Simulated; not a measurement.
# CHGeO+ (singlet): inputs that go wrong

1 input is run for CHGeO+ (singlet) as typed; the log has to tell whether the result can be used and what must change.

The runs use an electronic-structure code, Gaussian basis; the settings change from run to run.

22 further runs of the same task are left out: 8 that didn't finish, 14 set aside as unsound or not needed. Runs told in other sessions of the task aren't counted.

### 1 The system

The geometry is a PBE0/def2-TZVP stationary point (not a proven minimum) of the parent state, kept for this charge and spin. No spin-orbit coupling is included. The filled d shell of Ge may be among the frozen orbitals whatever the setting's name suggests.

4 atoms, charge 1, spin multiplicity 1.

Atoms are counted from 1 here; the program's logs count them from 0.

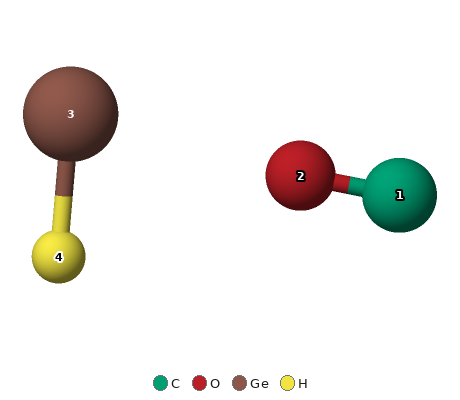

The structure; carbon teal, oxygen red, germanium brown, hydrogen yellow; atoms are numbered from 1 in the order of the file.

### 2 Try 1

The input, in.yaml:

```yaml
crystal:
  periodic: [false, false, false]
  atoms:
    - {symbol: C, position_ang: [0.000000, -0.012354, 2.913288]}
    - {symbol: O, position_ang: [0.000000, 0.034705, 1.788286]}
    - {symbol: Ge, position_ang: [0.000000, -0.027169, -0.866924]}
    - {symbol: H, position_ang: [0.000000, 1.554329, -0.623801]}
basis:
  gaussian: {orbitals: cc-pVDZ}
total_charge: 1
magnetization: {spin_polarized: true, initial_magnetization: 4}
correlation: {method: ccsd, electrons: outside_noble_gas}
scf: {lower_state_search: off}
```

On the command line:

```console
> dft run in.yaml --threads 1 --pin off --events-out ev --progress --plain --max-ram 2393MiB
```

The log of the run:

```text
Functional definition: HF
  name "HF"
  cite "Fock, Z. Phys. 61, 126 (1930) doi:10.1007/BF01340294"
  parent pbe
  exchange = exact_x
  correlation = 0
these checks for a lower state are left out or cut short: stability, starts, cluster_reference, orbital_swaps, neighbouring_geometries, increment
636 factors; integrals over basis functions are off by at most 1.2e-3 eV
mean field evaluation 1: about -59525.5994 eV, gradient 4.1e1 eV
mean field evaluation 2: about -59525.8011 eV, gradient 4.0e1 eV
mean field evaluation 4: about -59533.6823 eV, gradient 1.6e1 eV
mean field evaluation 8: about -59541.5512 eV, gradient 1.1e0 eV
mean field evaluation 16: about -59541.6181 eV, gradient 2.4e-4 eV
mean field -59541.61808546 eV, -2188.1141058823 hartree, gradient 6.9e-6 eV, S^2 6.080318; 0 other end points of the search recorded, 0 dependent functions left out
16 core orbitals not correlated: weight in the atoms' cores, before any rotation towards them, 1.000 or more for the frozen orbitals, at most 0.000 for the correlated occupied ones
reference -59541.61808546 eV, -2188.1141058823 hartree; 9, 5 occupied and 35, 39 virtual orbitals, 636 factors
second order -7.68648673 eV of doubles, -0.00000000 eV of singles
cycle   1  -7.96804921 eV  change   -2.8e-1 eV  update   9.1e-2
cycle   2  -8.32119847 eV  change   -3.5e-1 eV  update   3.7e-2
cycle   3  -8.44857102 eV  change   -1.3e-1 eV  update   2.5e-2
cycle   4  -8.45437274 eV  change   -5.8e-3 eV  update   1.1e-2
cycle   5  -8.46003659 eV  change   -5.7e-3 eV  update   8.2e-3
cycle   6  -8.46817423 eV  change   -8.1e-3 eV  update   6.2e-3
cycle   7  -8.46930263 eV  change   -1.1e-3 eV  update   5.6e-3
cycle   8  -8.47248510 eV  change   -3.2e-3 eV  update   4.6e-3
cycle   9  -8.47519630 eV  change   -2.7e-3 eV  update   3.0e-3
cycle  10  -8.47457471 eV  change    6.2e-4 eV  update   1.5e-3
cycle  11  -8.47503589 eV  change   -4.6e-4 eV  update   6.5e-4
cycle  12  -8.47506977 eV  change   -3.4e-5 eV  update   3.3e-4
cycle  13  -8.47508923 eV  change   -1.9e-5 eV  update   1.5e-4
cycle  14  -8.47516918 eV  change   -8.0e-5 eV  update   6.7e-5
cycle  15  -8.47516714 eV  change    2.0e-6 eV  update   3.8e-5
cycle  16  -8.47517461 eV  change   -7.5e-6 eV  update   2.3e-5
cycle  17  -8.47517783 eV  change   -3.2e-6 eV  update   1.4e-5
Total energy: -59550.09326329 eV, -2188.4255629229 hartree
Checks for a lower state left out: stability, starts, cluster_reference, orbital_swaps, neighbouring_geometries, increment
```

Wall time 3 s (1 thread of Arm Neoverse N1, shared host).

Diagnosis: The run converged, which proves nothing about the input. Far too many unpaired electrons are asked for. Its energy belongs to the state of multiplicity 5, not to the singlet that was meant. Fix: set initial_magnetization to that of the wanted state.

### 3 How the runs ended

```csv
try,level,ended,cause,time
1,CCSD on UHF/cc-pVDZ,converged,far too many unpaired electrons are asked for,3 s
```

1 converged. The input that converges on a wrong geometry or spin is the dangerous one: no error points at it, so geometry and ⟨S²⟩ have to be checked.
